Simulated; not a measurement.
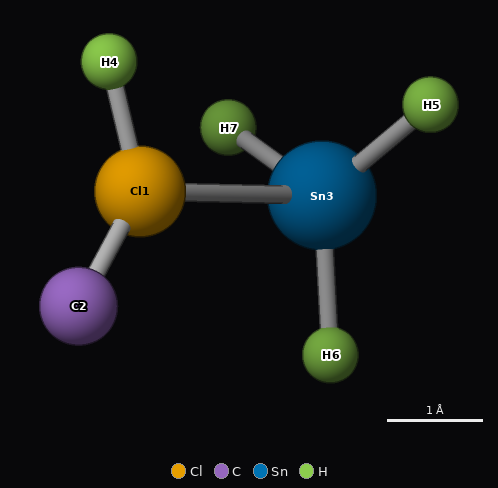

The structure (ball-and-stick view, seen at a tilt; atoms are numbered from 1 in the order of the input). Sticks mark near contacts.

## Single-point calculation of CH₄ClSn (charge +1)

CH₄ClSn, charge +1, computed with RKS wB97M-V/def2-TZVPP.

The geometry comes from this level: PBE0-D4/def2-TZVP.

### The input
```yaml
crystal:
  periodic: [false, false, false]
  atoms:
    - {symbol: Cl, position_ang: [-0.722993, -1.283074, 0.121600]}
    - {symbol: C, position_ang: [-2.036283, -1.660051, 0.983642]}
    - {symbol: Sn, position_ang: [0.670906, 1.160738, -0.122713]}
    - {symbol: H, position_ang: [-0.022200, -2.197370, -0.704307]}
    - {symbol: H, position_ang: [0.457141, 1.321963, -1.788859]}
    - {symbol: H, position_ang: [-0.415434, 1.891449, 0.937969]}
    - {symbol: H, position_ang: [2.147767, 0.581480, 0.452717]}
basis:
  gaussian: {orbitals: def2-TZVPP}
total_charge: 1
hamiltonian: {xc: {name: wB97M-V}}
```

Hardware: 2 threads of Arm Neoverse V2, 23 GiB of memory available, shared host.

Launched with:
```bash
dft run in.yaml --threads 2 --pin off --events-out ev --progress --plain --max-ram 4352MiB
```

### What the program printed
```
Functional definition: wB97M-V
  name "wB97M-V"
  cite "Mardirossian & Head-Gordon, J. Chem. Phys. 144, 214110 (2016) doi:10.1063/1.4952647"
  cite "Becke, J. Chem. Phys. 107, 8554 (1997) doi:10.1063/1.475007"
  cite "Vydrov & Van Voorhis, J. Chem. Phys. 133, 244103 (2010) doi:10.1063/1.3521275"
  # Of w^i u^j: cxij and so on, Table III.
  parameter omega = 0.3/bohr
  parameter cx = 0.15
  parameter cx01 = 1.007
  parameter cx10 = 0.259
  parameter css00 = 0.443
  parameter css04 = -1.437
  parameter css10 = -4.535
  parameter css20 = -3.390
  parameter css43 = 4.278
  parameter cos00 = 1.000
  parameter cos10 = 1.358
  parameter cos20 = 2.924
  parameter cos21 = -8.812
  parameter cos60 = -1.390
  parameter cos61 = 9.142
  parameter b = 6.0
  parameter c = 0.01
  gx(w, u) = 1 - cx + cx01*u + cx10*w
  gss(w, u) = css00 + css04*u^4 + css10*w + css20*w^2 + css43*w^4*u^3
  gos(w, u) = cos00 + cos10*w + (cos20 + cos21*u)*w^2 + (cos60 + cos61*u)*w^6
  exchange = spin_sum(e_x_unif_sr(omega)*gx(b97_w, b97_u_x)) + cx*exact_x_sr(omega) + exact_x_lr(omega)
  correlation = spin_sum(e_c_pw_mod_same_spin*gss(b97_w, b97_u_same))
      + integral(e_c_pw_mod_opposite_spin*gos(b97_w_opposite, b97_u_opposite)) + vv10(b, c)
1158 factors; their error is unknown
246 factors; integrals over basis functions are off by at most 1.5e-5 eV
mean field evaluation 1: about -19434.9833 eV, gradient 3.1e1 eV
mean field evaluation 2: about -19434.1759 eV, gradient 3.6e1 eV
mean field evaluation 4: about -19437.9591 eV, gradient 1.7e0 eV
mean field evaluation 8: about -19437.9740 eV, gradient 4.2e-2 eV
mean field evaluation 16: about -19438.0283 eV, gradient 2.1e-4 eV
mean field -19438.02833762 eV, -714.3343658386 hartree, gradient 5.2e-5 eV, S^2 0.000000; 0 other end points of the search recorded, 0 dependent functions left out
reference -19438.02839656 eV, -714.3343680046 hartree; 24, 24 occupied and 155, 155 virtual orbitals, 1158 factors
Total energy: -19438.02839656 eV, -714.3343680046 hartree
```

### Results in brief

| quantity | value |
| --- | --- |
| outcome | converged |
| total energy | −19438.0284 eV |
| SCF solution under orbital rotations | stable |
| wall time | 10 s (CPU time 19 s) |
| peak memory | 0.38 GiB |
